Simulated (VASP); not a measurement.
# The band structure of BiTeI

BiTeI, trigonal, space group P3m1 (No. 156), with a = 4.339 Å and c = 6.854 Å. The plot shows bands computed with r²SCAN and spin–orbit coupling in VASP (a plane-wave cutoff of 350 eV and 6 × 6 × 4 k-points). Dots are the computed points. Zero is the top of the valence band.

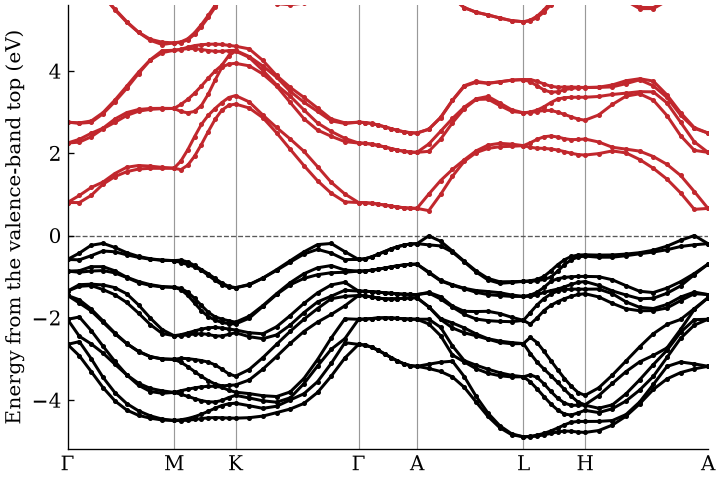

## Questions

1. Where on the path does the valence band peak?
2. Where does the lowest empty state lie?
3. Is the gap on this path direct, and how large is it?

## Answers

1. Between A and H (about 11 % of the way from A). Another maximum, between A and L (about 11 % of the way from A), lies only 8 meV lower.
2. Between A and L (about 11 % of the way from A).
3. It is indirect, but only by 8 meV: 0.60 eV.

The run (VASP, SCF and bands, r2SCAN, spin-orbit, BiTeI, 3 atoms, k-mesh 6×6×4, cutoff 350 eV) took 6.4 min on 4 MPI ranks of AMD EPYC 9R45 (Zen 5), shared host.
